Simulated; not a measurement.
# S2F2: single points with varied inputs

How do the results and run time of S2F2 respond when the settings are drawn wide?

Method: the settings change from run to run; program: unnamed code, Gaussian basis.

**1. The relaxed structure**

The structure was relaxed beforehand with PBE0-D4 in a triple-zeta def2 set.

SMILES `FS(F)=S`, 4 atoms, charge 0, spin multiplicity 1.

Atoms are counted from 1 here; the program's logs count them from 0.

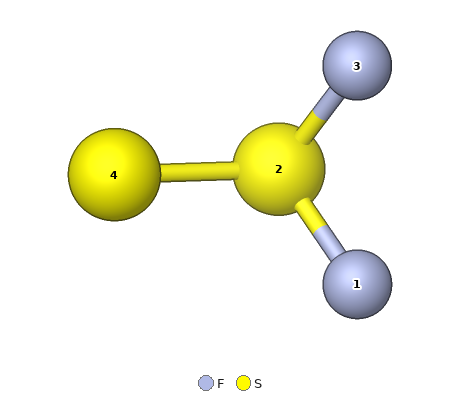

The structure; fluorine light blue, sulfur yellow; atoms are numbered from 1 in the order of the file.

**2. wPBEh/cc-pVTZ**

Options: charge +1, multiplicity 2, a grid of angular degree 23, high accuracy.

in.yaml reads:

```yaml
crystal:
  periodic: [false, false, false]
  atoms:
    - {symbol: F, position_ang: [0.735138, 0.336374, 1.198850]}
    - {symbol: S, position_ang: [-0.481009, -0.090007, 0.240681]}
    - {symbol: F, position_ang: [0.313809, -1.382255, -0.285877]}
    - {symbol: S, position_ang: [-0.567950, 1.135877, -1.153655]}
basis:
  gaussian: {orbitals: cc-pVTZ, final_grid: {core_spheres: 8, valence_spheres: 7, degree: 23}}
total_charge: 1
magnetization: {spin_polarized: true, initial_magnetization: 1}
hamiltonian: {xc: {name: wPBEh}}
accuracy: high
```

Started as:

```
> dft run in.yaml --threads 4 --pin off --events-out ev --progress --plain --max-ram 10444MiB
```

The log of the run:

```text
Functional definition: wPBEh
  name "wPBEh"
  cite "Heyd, Scuseria & Ernzerhof, J. Chem. Phys. 118, 8207 (2003) doi:10.1063/1.1564060"
  cite "Krukau, Vydrov, Izmaylov & Scuseria, J. Chem. Phys. 125, 224106 (2006) doi:10.1063/1.2404663"
  cite "Heyd & Scuseria, J. Chem. Phys. 120, 7274 (2004) doi:10.1063/1.1668634"
  cite "Ernzerhof & Perdew, J. Chem. Phys. 109, 3313 (1998) doi:10.1063/1.476928"
  cite "Perdew, Burke & Ernzerhof, Phys. Rev. Lett. 77, 3865 (1996) doi:10.1103/PhysRevLett.77.3865"
  parent pbe
  parameter a = 0.25
  parameter omega = 0.11/bohr
  exchange = wpbe_x - a*pbe_x_sr(omega) + a*exact_x_sr(omega)
  correlation = pbe_c
2087 factors; integrals over basis functions are off by at most 3.3e-9 eV
77 factors; integrals over basis functions are off by at most 1.0e-9 eV
mean field evaluation 1: about -27074.8863 eV, gradient 5.7e1 eV
mean field evaluation 2: about -26992.5456 eV, gradient 1.5e2 eV
mean field evaluation 4: about -27084.2251 eV, gradient 9.2e0 eV
mean field evaluation 8: about -27084.9723 eV, gradient 1.6e0 eV
mean field evaluation 16: about -27084.9870 eV, gradient 2.4e-3 eV
mean field evaluation 32: about -27084.4803 eV, gradient 4.6e0 eV
mean field -27084.98697213 eV, -995.3549123624 hartree, gradient 9.5e-8 eV, S^2 0.758511; 1 other end points of the search recorded, 0 dependent functions left out
reference -27084.98697461 eV, -995.3549124533 hartree; 25, 24 occupied and 103, 104 virtual orbitals, 2087 factors
Total energy: -27084.98697461 eV, -995.3549124533 hartree
```

Run time: 3.7 s. Hardware: 4 threads of Arm Neoverse V1, shared host; peak memory 0.56 GiB.

⟨S²⟩ 0.759.

**3. PBE/def2-mTZVP**

This run has multiplicity 3.

in.yaml reads:

```yaml
crystal:
  periodic: [false, false, false]
  atoms:
    - {symbol: F, position_ang: [0.735138, 0.336374, 1.198850]}
    - {symbol: S, position_ang: [-0.481009, -0.090007, 0.240681]}
    - {symbol: F, position_ang: [0.313809, -1.382255, -0.285877]}
    - {symbol: S, position_ang: [-0.567950, 1.135877, -1.153655]}
basis:
  gaussian: {orbitals: def2-mTZVP}
magnetization: {spin_polarized: true, initial_magnetization: 2}
hamiltonian: {xc: {name: PBE}}
output: {forces: true}
```

The command is unchanged.

The log of the run:

```text
Functional definition: PBE
  name "PBE"
  cite "Perdew, Burke & Ernzerhof, Phys. Rev. Lett. 77, 3865 (1996) doi:10.1103/PhysRevLett.77.3865"
  parent pbe
  parameter kappa = 0.804
  parameter beta = 0.06672455060314922
  exchange = pbe_x(kappa = kappa, mu = beta*pi^2/3)
  correlation = pbe_c(beta = beta)
738 factors; their error is unknown
mean field evaluation 1: about -27085.6410 eV, gradient 3.0e1 eV
mean field evaluation 2: about -27068.3566 eV, gradient 7.7e1 eV
mean field evaluation 4: about -27087.5535 eV, gradient 9.3e0 eV
mean field evaluation 8: about -27088.0873 eV, gradient 1.5e-1 eV
mean field evaluation 16: about -27088.0624 eV, gradient 2.6e-4 eV
mean field evaluation 32: about -27087.5542 eV, gradient 5.6e-5 eV
mean field evaluation 64: about -27086.0690 eV, gradient 1.1e0 eV
mean field evaluation 96: about -27088.0624 eV, gradient 1.9e-5 eV
mean field -27088.06235932 eV, -995.4679307570 hartree, gradient 1.9e-5 eV, S^2 2.003196; 11 other end points of the search recorded, 0 dependent functions left out
the calculation of the forces begins
reference -27088.06238451 eV, -995.4679316825 hartree; 26, 24 occupied and 56, 58 virtual orbitals, 738 factors
Total energy: -27088.06238451 eV, -995.4679316825 hartree
Atom 0 at     0.735138     0.336374     1.198850 Å, force     3.482434    -0.080750     2.031514 eV/Å
Atom 1 at    -0.481009    -0.090007     0.240681 Å, force    -5.871241     0.186996     1.449659 eV/Å
Atom 2 at     0.313809    -1.382255    -0.285877 Å, force     2.796270    -2.879658    -0.386469 eV/Å
Atom 3 at    -0.567950     1.135877    -1.153655 Å, force    -0.407463     2.773412    -3.094703 eV/Å
Dipole moment:    -0.149505     0.122235    -0.099066 e Å
```

Wall time 4.8 s (4 threads of Arm Neoverse V1, shared host).

Largest force 6.050 eV/Å, dipole 1.04 D, ⟨S²⟩ 2.003.

**4. revPBE/ANO-RCC-VTZP**

Set apart from the defaults: atoms shaken by 0.08 Å, a grid of angular degree 11, D3(BJ) with three-body dispersion.

in.yaml reads:

```yaml
crystal:
  periodic: [false, false, false]
  atoms:
    - {symbol: F, position_ang: [0.795900, 0.477067, 1.135943]}
    - {symbol: S, position_ang: [-0.496778, 0.070107, 0.180412]}
    - {symbol: F, position_ang: [0.372011, -1.402836, -0.298769]}
    - {symbol: S, position_ang: [-0.622757, 1.195253, -1.245822]}
basis:
  gaussian: {orbitals: ANO-RCC-VTZP, final_grid: {core_spheres: 5, valence_spheres: 4, degree: 11}}
hamiltonian: {xc: {name: revPBE}, dispersion: d3bjatm}
output: {forces: true}
```

Same command.

The log of the run:

```text
Functional definition: revPBE
  name "revPBE"
  cite "Zhang & Yang, Phys. Rev. Lett. 80, 890 (1998) doi:10.1103/PhysRevLett.80.890"
  cite "Perdew, Burke & Ernzerhof, Phys. Rev. Lett. 77, 3865 (1996) doi:10.1103/PhysRevLett.77.3865"
  parameter kappa = 1.245
  parameter beta = 0.06672455060314922
  exchange = pbe_x(kappa = kappa, mu = beta*pi^2/3)
  correlation = pbe_c(beta = beta)
1098 factors; their error is unknown
mean field evaluation 1: about -27162.9976 eV, gradient 4.7e1 eV
mean field evaluation 2: about -27134.5258 eV, gradient 1.4e2 eV
mean field evaluation 4: about -27165.8452 eV, gradient 1.5e1 eV
mean field evaluation 8: about -27166.3874 eV, gradient 8.7e-2 eV
mean field evaluation 16: about -27166.3695 eV, gradient 4.5e-4 eV
mean field -27166.36948862 eV, -998.3456646800 hartree, gradient 4.1e-5 eV, S^2 0.000000; 0 other end points of the search recorded, 0 dependent functions left out
the calculation of the forces begins
reference -27166.36956453 eV, -998.3456674700 hartree; 25, 25 occupied and 103, 103 virtual orbitals, 1098 factors
Total energy: -27166.57221400 eV, -998.3531147003 hartree
Relativity: scalar
Atom 0 at     0.795900     0.477067     1.135943 Å, force     0.173355     0.353485     0.100343 eV/Å
Atom 1 at    -0.496778     0.070107     0.180412 Å, force     0.506031    -2.734230     1.512590 eV/Å
Atom 2 at     0.372011    -1.402836    -0.298769 Å, force    -0.692132     0.952326     0.146985 eV/Å
Atom 3 at    -0.622757     1.195253    -1.245822 Å, force     0.012746     1.428419    -1.759917 eV/Å
Dipole moment:    -0.320670     0.267718    -0.056283 e Å
```

Run time: 1.4 s. Hardware: 4 threads of Arm Neoverse V1, shared host.

Largest force 3.165 eV/Å, dipole 2.02 D.

**5. PBE/6-31G**

Set apart from the defaults: D3(BJ) with three-body dispersion, the search for lower states set to full.

in.yaml reads:

```yaml
crystal:
  periodic: [false, false, false]
  atoms:
    - {symbol: F, position_ang: [0.735138, 0.336374, 1.198850]}
    - {symbol: S, position_ang: [-0.481009, -0.090007, 0.240681]}
    - {symbol: F, position_ang: [0.313809, -1.382255, -0.285877]}
    - {symbol: S, position_ang: [-0.567950, 1.135877, -1.153655]}
basis:
  gaussian: {orbitals: 6-31G}
hamiltonian: {xc: {name: PBE}, dispersion: d3bjatm}
scf: {lower_state_search: full}
output: {forces: true}
```

Launched as before.

The log of the run:

```text
Functional definition: PBE
  name "PBE"
  cite "Perdew, Burke & Ernzerhof, Phys. Rev. Lett. 77, 3865 (1996) doi:10.1103/PhysRevLett.77.3865"
  parent pbe
  parameter kappa = 0.804
  parameter beta = 0.06672455060314922
  exchange = pbe_x(kappa = kappa, mu = beta*pi^2/3)
  correlation = pbe_c(beta = beta)
443 factors; integrals over basis functions are off by at most 9.6e-5 eV
mean field evaluation 1: about -27078.0926 eV, gradient 4.4e1 eV
mean field evaluation 2: about -27078.0902 eV, gradient 4.4e1 eV
mean field evaluation 4: about -27077.6673 eV, gradient 4.9e1 eV
mean field evaluation 8: about -27082.9387 eV, gradient 5.2e-1 eV
mean field evaluation 16: about -27082.9397 eV, gradient 8.8e-5 eV
mean field -27082.93971485 eV, -995.2796770447 hartree, gradient 4.2e-5 eV, S^2 0.000000; 0 other end points of the search recorded, 0 dependent functions left out
the calculation of the forces begins
reference -27082.93973795 eV, -995.2796778938 hartree; 25, 25 occupied and 19, 19 virtual orbitals, 443 factors
Total energy: -27083.02138462 eV, -995.2826783537 hartree
Atom 0 at     0.735138     0.336374     1.198850 Å, force     4.891172     1.742812     3.959509 eV/Å
Atom 1 at    -0.481009    -0.090007     0.240681 Å, force    -7.679297    -0.700345     2.989873 eV/Å
Atom 2 at     0.313809    -1.382255    -0.285877 Å, force     3.164225    -5.301513    -2.126099 eV/Å
Atom 3 at    -0.567950     1.135877    -1.153655 Å, force    -0.376100     4.259047    -4.823282 eV/Å
Dipole moment:    -0.261339    -0.048059     0.129791 e Å
```

It took 0.45 s on 4 threads of Arm Neoverse V1, shared host.

Largest force 8.271 eV/Å, dipole 1.42 D.

**6. PBE-QIDH/cc-pVTZ-DK**

Set apart from the defaults: relativity set to scalar.

in.yaml, as its differences from that of step 5:

```diff
@@ -8,5 +8,4 @@
 basis:
-  gaussian: {orbitals: 6-31G}
-hamiltonian: {xc: {name: PBE}, dispersion: d3bjatm}
-scf: {lower_state_search: full}
+  gaussian: {orbitals: cc-pVTZ-DK}
+hamiltonian: {xc: {name: PBE-QIDH}, pseudopotentials: {relativity: scalar}}
 output: {forces: true}
```

The command is unchanged.

The log of the run:

```text
Functional definition: PBE-QIDH
  name "PBE-QIDH"
  cite "Brémond, Sancho-García, Pérez-Jiménez & Adamo, J. Chem. Phys. 141, 031101 (2014) doi:10.1063/1.4890314"
  cite "Perdew, Burke & Ernzerhof, Phys. Rev. Lett. 77, 3865 (1996) doi:10.1103/PhysRevLett.77.3865"
  parameter a = 3^(-1/3)
  parameter c = 1/3
  exchange = (1 - a)*pbe_x + a*exact_x
  correlation = (1 - c)*pbe_c + c*(mp2_os + mp2_ss)
783 factors; integrals over basis functions are off by at most 7.0e-4 eV
mean field evaluation 1: about -27140.3068 eV, gradient 4.0e1 eV
mean field evaluation 2: about -27140.5067 eV, gradient 4.0e1 eV
mean field evaluation 4: about -27143.3814 eV, gradient 2.3e0 eV
mean field evaluation 8: about -27143.4096 eV, gradient 9.6e-2 eV
mean field evaluation 16: about -27143.4097 eV, gradient 5.2e-5 eV
mean field -27143.40969043 eV, -997.5019076595 hartree, gradient 2.1e-6 eV, S^2 0.000000; 0 other end points of the search recorded, 0 dependent functions left out
12 core orbitals not correlated: weight in the atoms' cores, before any rotation towards them, 1.000 or more for the frozen orbitals, at most 0.000 for the correlated occupied ones
reference -27143.40969726 eV, -997.5019079105 hartree; 13, 13 occupied and 103, 103 virtual orbitals, 783 factors
second order -26.63504723 eV of doubles, -0.00000000 eV of singles
the calculation of the forces begins
Total energy: -27152.28804634 eV, -997.8281812210 hartree
Relativity: scalar
Atom 0 at     0.735138     0.336374     1.198850 Å, force    -0.129133    -0.058406    -0.131818 eV/Å
Atom 1 at    -0.481009    -0.090007     0.240681 Å, force     0.188877    -0.161101     0.132881 eV/Å
Atom 2 at     0.313809    -1.382255    -0.285877 Å, force    -0.073778     0.167390     0.063247 eV/Å
Atom 3 at    -0.567950     1.135877    -1.153655 Å, force     0.014033     0.052117    -0.064310 eV/Å
Dipole moment:    -0.205256    -0.014833     0.075416 e Å
```

Run time: 3.9 s. Hardware: 4 threads of Arm Neoverse V1, shared host.

Largest force 0.282 eV/Å, dipole 1.05 D.

(Continued in part 2 of 2.)
